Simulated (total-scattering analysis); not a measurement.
# Isotope substitution in liquid (Li₀.₅₃,K₀.₄₇)Cl

The sample is liquid (Li₀.₅₃,K₀.₄₇)Cl at 1000 K, 600 atoms in a periodic box. The method: classical molecular dynamics, Lennard-Jones and Coulomb ion parameters for SPC/E (Joung and Cheatham, J. Phys. Chem. B 112, 9020 (2008)), full charges. The density is 1.36 g/cm³. All curves are averages over 8.4 ps. How it was made: 600 atoms placed at random at 1.48 g/cm³, melted at 1800 K for 8 ps, cooled at 100 K/ps. Whether it lies above its melting point isn't tested. F(Q) was worked out twice from the same atoms, with all Cl as ³⁵Cl and as ³⁷Cl.

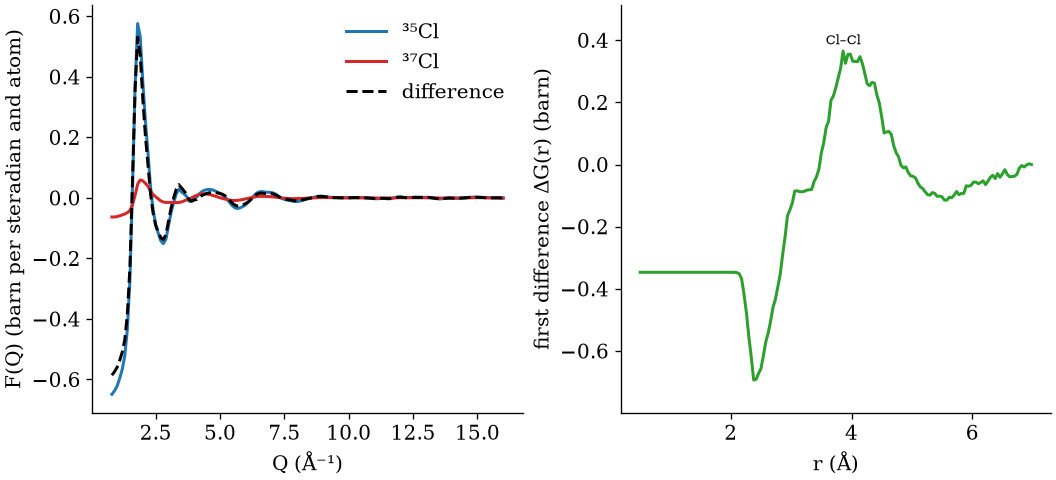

³⁵Cl scatters neutrons with a length of 11.70 fm, ³⁷Cl with 3.08 fm. All other atoms scatter as before, so in the difference of the two F(Q) every pair without Cl cancels. The right panel shows the same difference by distance, taken straight from the pair functions: a peak at 3.86 Å for Cl–Cl.

Unless a measurement is named, the values are calculated.

Measured cost: 55 s on 1 thread of Intel Xeon Platinum 8488C (Sapphire Rapids), shared host (LAMMPS, dynamics of 29147 steps in all, K7Li8Cl15, 600 atoms).
